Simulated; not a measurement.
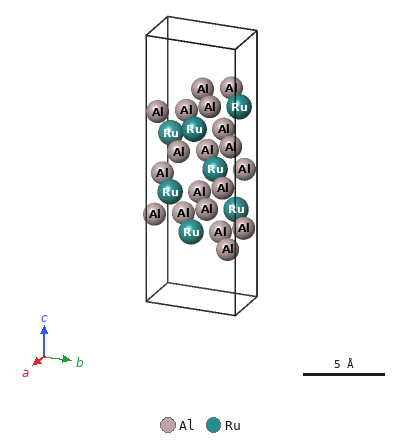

*The input geometry (spheres-only view of the cell of the calculation, with the vacuum cut short, seen slightly off an axis). An atom can appear more than once, as a periodic image.*

# Geometry relaxation, with input and output: Al16Ru7 (part 1 of 3)

System: Al16Ru7 (slab, 23 atoms in the cell).
Method: DFT PBE, scalar-relativistic, plane waves, PAW, no spin polarisation.

The structure derives from a Materials Project entry. The input holds or restrains some coordinates. Forces given for the steps count only the free coordinates. It belongs to a series of runs on one base structure; here: clean surface, atoms relaxed.

### Input
```yaml
crystal:
  lattice:
    - [4.76376676, 0.0, 0.0]
    - [1.69697223, 6.26841958, 0.0]
    - [0.0, 0.0, 28.0774349552]
  atoms:
    - { symbol: Al, position: [0.5355723, 0.80095956, 0.3205421013] }
    - { symbol: Al, position: [0.10166162, 0.61499784, 0.3361575812] }
    - { symbol: Ru, position: [0.63723392, 0.41595739, 0.3528712911] }
    - { symbol: Al, position: [0.17280623, 0.21691695, 0.369585011] }
    - { symbol: Al, position: [0.73889554, 0.03095523, 0.3852004808] }
    - { symbol: Ru, position: [0.27446784, 0.83191479, 0.4019141907] }
    - { symbol: Al, position: [0.81004015, 0.63287435, 0.4186279106] }
    - { symbol: Al, position: [0.37612946, 0.44691262, 0.4342433805] }
    - { symbol: Ru, position: [0.91170176, 0.24787218, 0.4509571004] }
    - { symbol: Al, position: [0.44727407, 0.04883174, 0.4676708102] }
    - { symbol: Al, position: [0.01336338, 0.86287002, 0.4832862901] }
    - { symbol: Ru, position: [0.54893568, 0.66382958, 0.5] }
    - { symbol: Al, position: [0.08450799, 0.46478914, 0.5167137099] }
    - { symbol: Al, position: [0.6505973, 0.27882741, 0.5323291898] }
    - { symbol: Ru, position: [0.1861696, 0.07978697, 0.5490428996] }
    - { symbol: Al, position: [0.72174191, 0.88074653, 0.5657566195] }
    - { symbol: Al, position: [0.28783122, 0.69478481, 0.5813720894] }
    - { symbol: Ru, position: [0.82340352, 0.49574437, 0.5980858093] }
    - { symbol: Al, position: [0.35897583, 0.29670393, 0.6147995192] }
    - { symbol: Al, position: [0.92506514, 0.1107422, 0.630414989] }
    - { symbol: Ru, position: [0.46063744, 0.91170176, 0.6471287089] }
    - { symbol: Al, position: [0.99620975, 0.71266132, 0.6638424188] }
    - { symbol: Al, position: [0.56229906, 0.5266996, 0.6794578987] }
basis:
  ecutwfc: 420.0
  fft_grid_basis: typed
kpoints:
  mp_grid: { grid: [6, 4, 1] }
hamiltonian:
  xc: pbe
  pseudopotentials: { kind: paw }
scf:
  occupations: { method: gaussian, width: 0.1 }
output:
  forces: true
  eigenvalues: true
efield:
  axis: 3
  dipole_correction: true
  ramp_width: 0.04
relax:
  adjacent_minimum: "off"
  f_tol: 0.04
  max_steps: 40
  constraints: [{ sites: [0, 1, 2, 3, 4, 5, 6, 7, 8, 9, 10] }]
```

Launch command:
```bash
dft run input.yaml --threads 4 --pin off --max-ram 8847MiB --backend cpu --events-out ev --progress --plain --runs-dir out
```

### Log
```
Engine: dft, x86_64-unknown-linux-gnu
Pseudopotentials: kind: paw
Pseudopotential: Al, paw, valence charge 3, recommended cutoff 420 eV (normal), Al.paw
Pseudopotential: Ru, paw, valence charge 16, recommended cutoff 420 eV (normal), Ru.paw
Functional definition: PBE
  parameter kappa = 0.804
  parameter beta = 0.06672455060314922
  exchange = pbe_x(kappa = kappa, mu = beta*pi^2/3)
  correlation = pbe_c(beta = beta)
Crystal: 23 atoms, lattice volume = 838.428 Å³
Basis set: ecut = 420 eV, 16345 PW (Γ), exchange–correlation on 64×90×384 points (8 copies of the dense FFT grid, shifted against one another)
Bands: 103, of which v1, the nominal top of the filled ones, is band 80 counted from 1 (79 counted from 0)
Symmetry: 1 space group operations
k-points: 14 of 24 (time reversal used)
Non-local potential: Al, projectors of the file, l = 0: 2, l = 1: 2, l = 2: 1
Non-local potential: Ru, projectors of the file, l = 0: 3, l = 1: 2, l = 2: 2, l = 3: 1
PAW form: soft (Blöchl's): semilocal exchange-correlation on the pseudo side does not see the compensation charge
PAW one-centre angular grid: Al, 110 points (default); XC on 64 Gauss nodes
PAW one-centre angular grid: Ru, 590 points (default); XC on 64 Gauss nodes
Initial density: superposition of atomic densities (neutral atoms: chi_scale 0, normalization atom), corrected by the library's trained network
Initial wavefunctions: pseudopotential atomic-orbital guess
Functional: x = pbe(κ = 0.804, μ = 0.2195149727645171), c = pbe(β = 0.06672455060314922)
SCF iter   1: F=—  HF=-49758.139965 eV  |F-HF|=—  |Δ(HF+E_count)|=         —  Δρ=3.81e-3  dr2=1.05e-1  ethr=1.77e-3  p=0.000 e·Å  D=1.00e-9 V/Å  ΔV_dip=-0.00 eV  dr2_dipole=3.40e-7  V_vac-E_F(+/−)=4.30/4.30 eV  ⟨swp⟩=8.6  Hψ=7295  notcnv=0  defer=24
efield: sawtooth ramp at fractional position 0.9800 (placed from the atoms, in the widest stretch of the axis that holds none; the zero of the levels goes with the place), width 0.0400; the density the first Hamiltonian is built on has a dipole p = 0.000 e·Å; the dipole correction subtracts the counter field D = 1.00e-9 V/Å, which shifts the + side's vacuum level by -0.00 eV against the − side's; the planar-averaged density in the ramp window peaks in size at 2.4e-6 e/Å³
preconditioner: auto → LDOS  [insulator: Δε(μ)=0.113 eV  Ē_g=5.908 eV  σ=0.100 eV  W_gap=0.57  n_scr=128 (ndim 8)  ℏωp=13.1 eV  f_vac=0.533  D(μ)=5.57/eV (n_scr^D=14)  ε∞_Penn≈5.9  β→1.0]
SCF iter   2: F=—  HF=-49758.139308 eV  |F-HF|=—  |Δ(HF+E_count)|=   6.58e-4  Δρ=2.15e-3  dr2=5.49e-2  ethr=6.55e-5  p=-0.000 e·Å  D=-1.85e-5 V/Å  ΔV_dip=0.00 eV  dr2_dipole=6.62e-7  V_vac-E_F(+/−)=4.18/4.18 eV  ⟨swp⟩=2.1  Hψ=2760  notcnv=0  defer=102
SCF iter   3: F=—  HF=-49758.131470 eV  |F-HF|=—  |Δ(HF+E_count)|=   7.84e-3  Δρ=9.74e-4  dr2=1.55e-2  ethr=3.43e-5  p=-0.000 e·Å  D=-4.57e-6 V/Å  ΔV_dip=0.00 eV  dr2_dipole=2.36e-8  V_vac-E_F(+/−)=4.21/4.21 eV  ⟨swp⟩=2.5  Hψ=2592  notcnv=0  defer=102
SCF iter   4: F=—  HF=-49758.130115 eV  |F-HF|=—  |Δ(HF+E_count)|=   1.36e-3  Δρ=2.56e-4  dr2=9.98e-4  ethr=9.69e-6  p=-0.000 e·Å  D=-2.13e-6 V/Å  ΔV_dip=0.00 eV  dr2_dipole=3.30e-11  V_vac-E_F(+/−)=4.21/4.21 eV  ⟨swp⟩=2.7  Hψ=2243  notcnv=0  defer=98
SCF iter   5: F=—  HF=-49758.130195 eV  |F-HF|=—  |Δ(HF+E_count)|=   8.09e-5  Δρ=1.21e-4  dr2=2.51e-4  ethr=6.24e-7  p=-0.000 e·Å  D=-7.25e-7 V/Å  ΔV_dip=0.00 eV  dr2_dipole=3.88e-10  V_vac-E_F(+/−)=4.20/4.20 eV  ⟨swp⟩=2.1  Hψ=2049  notcnv=0  defer=95
SCF iter   6: F=-49758.130216 eV  HF=-49758.130214 eV  |F-HF|=1.37e-6  |Δ(HF+E_count)|=   1.88e-5  Δρ=4.46e-5  dr2=3.13e-5  ethr=2.50e-8  p=-0.000 e·Å  D=-6.53e-7 V/Å  ΔV_dip=0.00 eV  dr2_dipole=5.76e-10  V_vac-E_F(+/−)=4.20/4.20 eV  ⟨swp⟩=19.6  Hψ=9363  notcnv=0
SCF 1 converged in 6 iterations: F = -49758.130216 eV  dr2 = 3.13e-5
  greatest PAW one-centre occupation: 0.999 electrons in one spin orbital (limit 2), on the Ru atom at site 20 (counted from 0), in its partial waves of l = 0
relax step   1: F+E_penalty+E_count = -49758.13021559 eV  Δ(F+E_penalty+E_count) = +0.000e0 eV  max|allowed force component| = 7.452e-1 eV/Å  Δτ_max = 0.0000 Å  (6 SCF iters, dr2 threshold 4.00e-5 eV, accepted)
Initial density: handed on by an earlier stage of this run
Initial wavefunctions: those handed on with the density
iter 1 solved again at ethr=2.82e-4 eV; its pass at ethr=3.10e-3 eV (dr2=4.51e-1 eV) is discarded
SCF iter   1: F=—  HF=-49758.356142 eV  |F-HF|=—  |Δ(HF+E_count)|=         —  Δρ=6.70e-3  dr2=5.38e-1  ethr=2.82e-4  p=-0.000 e·Å  D=-6.71e-7 V/Å  ΔV_dip=0.00 eV  dr2_dipole=1.17e-1  V_vac-E_F(+/−)=4.24/4.24 eV  ⟨swp⟩=2.0  Hψ=5248  notcnv=0  defer=206
efield: sawtooth ramp at fractional position 0.9800 (handed on by an earlier solve), width 0.0400; the density the first Hamiltonian is built on has a dipole p = -0.000 e·Å; the dipole correction subtracts the counter field D = -6.71e-7 V/Å, which shifts the + side's vacuum level by +0.00 eV against the − side's; the planar-averaged density in the ramp window peaks in size at 1.4e-7 e/Å³
eigensolver tolerance schedule calibrated: the retry pair's looser diagonalisation under-reported the residual by θ = 0.16 (0.15/decade); ethr = c·dr2/N_el runs at the constant in force after the calibration composes with the one it found (an armed cap, an earlier calibration), c = 4.2e-2
preconditioner: auto → LDOS  [metal: Δε(μ)=0.051 eV  Ē_g=5.870 eV  σ=0.100 eV  W_gap=0.28  n_scr=128 (ndim 8)  ℏωp=13.1 eV  f_vac=0.532  D(μ)=7.65/eV (n_scr^D=24)  β→1.0]
SCF iter   2: F=—  HF=-49758.313655 eV  |F-HF|=—  |Δ(HF+E_count)|=   4.25e-2  Δρ=2.71e-3  dr2=6.33e-2  ethr=1.40e-4  p=0.006 e·Å  D=1.39e-3 V/Å  ΔV_dip=-0.04 eV  dr2_dipole=5.84e-4  V_vac-E_F(+/−)=4.16/4.20 eV  ⟨swp⟩=2.5  Hψ=2427  notcnv=0  defer=206
SCF iter   3: F=—  HF=-49758.303294 eV  |F-HF|=—  |Δ(HF+E_count)|=   1.04e-2  Δρ=1.20e-3  dr2=2.16e-2  ethr=1.65e-5  p=0.008 e·Å  D=1.81e-3 V/Å  ΔV_dip=-0.05 eV  dr2_dipole=9.31e-5  V_vac-E_F(+/−)=4.16/4.21 eV  ⟨swp⟩=2.8  Hψ=3037  notcnv=0  defer=206
SCF iter   4: F=—  HF=-49758.298391 eV  |F-HF|=—  |Δ(HF+E_count)|=   4.90e-3  Δρ=3.71e-4  dr2=2.09e-3  ethr=5.65e-6  p=0.010 e·Å  D=2.07e-3 V/Å  ΔV_dip=-0.06 eV  dr2_dipole=1.93e-4  V_vac-E_F(+/−)=4.14/4.20 eV  ⟨swp⟩=2.4  Hψ=2296  notcnv=0  defer=206
SCF iter   5: F=—  HF=-49758.298126 eV  |F-HF|=—  |Δ(HF+E_count)|=   2.66e-4  Δρ=1.34e-4  dr2=4.80e-4  ethr=5.45e-7  p=0.010 e·Å  D=2.24e-3 V/Å  ΔV_dip=-0.06 eV  dr2_dipole=6.37e-5  V_vac-E_F(+/−)=4.14/4.20 eV  ⟨swp⟩=2.4  Hψ=2318  notcnv=0  defer=206
SCF iter   6: F=—  HF=-49758.298137 eV  |F-HF|=—  |Δ(HF+E_count)|=   1.16e-5  Δρ=5.77e-5  dr2=4.54e-5  ethr=1.25e-7  p=0.011 e·Å  D=2.40e-3 V/Å  ΔV_dip=-0.07 eV  dr2_dipole=3.79e-6  V_vac-E_F(+/−)=4.13/4.20 eV  ⟨swp⟩=3.2  Hψ=2651  notcnv=0  defer=206
SCF iter   7: F=-49758.298149 eV  HF=-49758.298151 eV  |F-HF|=2.20e-6  |Δ(HF+E_count)|=   1.40e-5  Δρ=2.11e-5  dr2=5.67e-6  ethr=9.06e-9  p=0.012 e·Å  D=2.49e-3 V/Å  ΔV_dip=-0.07 eV  dr2_dipole=3.97e-11  V_vac-E_F(+/−)=4.13/4.20 eV  ⟨swp⟩=19.1  Hψ=8012  notcnv=0
SCF 2 converged in 7 iterations: F = -49758.298149 eV  dr2 = 5.67e-6
relax step   2: F+E_penalty+E_count = -49758.29814918 eV  Δ(F+E_penalty+E_count) = -1.679e-1 eV  max|allowed force component| = 3.797e-1 eV/Å  Δτ_max = 0.1840 Å  (7 SCF iters, dr2 threshold 3.47e-5 eV, accepted)
SCF iter   1: F=—  HF=-49758.332507 eV  |F-HF|=—  |Δ(HF+E_count)|=         —  Δρ=1.86e-3  dr2=4.03e-2  ethr=2.50e-4  p=0.012 e·Å  D=2.49e-3 V/Å  ΔV_dip=-0.07 eV  dr2_dipole=9.80e-3  V_vac-E_F(+/−)=4.12/4.19 eV  ⟨swp⟩=2.1  Hψ=2606  notcnv=0  defer=205
efield: sawtooth ramp at fractional position 0.9800 (handed on by an earlier solve), width 0.0400; the density the first Hamiltonian is built on has a dipole p = 0.012 e·Å; the dipole correction subtracts the counter field D = 2.49e-3 V/Å, which shifts the + side's vacuum level by -0.07 eV against the − side's; the planar-averaged density in the ramp window peaks in size at 1.3e-7 e/Å³
preconditioner: auto → LDOS  [metal: Δε(μ)=0.067 eV  Ē_g=5.879 eV  σ=0.100 eV  W_gap=0.36  n_scr=128 (ndim 8)  ℏωp=13.1 eV  f_vac=0.534  D(μ)=6.64/eV (n_scr^D=20)  β→1.0]
SCF iter   2: F=—  HF=-49758.329055 eV  |F-HF|=—  |Δ(HF+E_count)|=   3.45e-3  Δρ=7.43e-4  dr2=1.28e-2  ethr=2.52e-5  p=0.014 e·Å  D=3.00e-3 V/Å  ΔV_dip=-0.08 eV  dr2_dipole=7.65e-4  V_vac-E_F(+/−)=4.12/4.20 eV  ⟨swp⟩=2.0  Hψ=2479  notcnv=0  defer=205
SCF iter   3: F=—  HF=-49758.327440 eV  |F-HF|=—  |Δ(HF+E_count)|=   1.61e-3  Δρ=4.12e-4  dr2=3.62e-3  ethr=7.98e-6  p=0.013 e·Å  D=2.79e-3 V/Å  ΔV_dip=-0.08 eV  dr2_dipole=4.56e-6  V_vac-E_F(+/−)=4.12/4.20 eV  ⟨swp⟩=2.0  Hψ=2051  notcnv=0  defer=205
SCF iter   4: F=—  HF=-49758.327079 eV  |F-HF|=—  |Δ(HF+E_count)|=   3.61e-4  Δρ=8.87e-5  dr2=9.53e-5  ethr=2.26e-6  p=0.013 e·Å  D=2.73e-3 V/Å  ΔV_dip=-0.08 eV  dr2_dipole=6.24e-8  V_vac-E_F(+/−)=4.12/4.20 eV  ⟨swp⟩=3.4  Hψ=2739  notcnv=0  defer=205
SCF iter   5: F=—  HF=-49758.327081 eV  |F-HF|=—  |Δ(HF+E_count)|=   2.39e-6  Δρ=4.51e-5  dr2=3.09e-5  ethr=5.95e-8  p=0.012 e·Å  D=2.68e-3 V/Å  ΔV_dip=-0.08 eV  dr2_dipole=1.30e-9  V_vac-E_F(+/−)=4.12/4.20 eV  ⟨swp⟩=2.4  Hψ=2168  notcnv=0  defer=205
SCF iter   6: F=-49758.327083 eV  HF=-49758.327083 eV  |F-HF|=1.80e-8  |Δ(HF+E_count)|=   1.56e-6  Δρ=1.58e-5  dr2=3.69e-6  ethr=5.63e-9  p=0.012 e·Å  D=2.65e-3 V/Å  ΔV_dip=-0.07 eV  dr2_dipole=2.76e-8  V_vac-E_F(+/−)=4.13/4.20 eV  ⟨swp⟩=16.0  Hψ=8530  notcnv=0
SCF 3 converged in 6 iterations: F = -49758.327083 eV  dr2 = 3.69e-6
relax step   3: F+E_penalty+E_count = -49758.32708290 eV  Δ(F+E_penalty+E_count) = -2.893e-2 eV  max|allowed force component| = 9.211e-2 eV/Å  Δτ_max = 0.0552 Å  (6 SCF iters, dr2 threshold 9.01e-6 eV, accepted)
```

Cost: the PBE relaxation behind this (23 atoms in its input) took 60 s of wall time on 4 threads of AMD EPYC 9B45 (Zen 5), with a peak memory of 2.4 GiB. The host was shared, so the time is rough. The program was a development build.
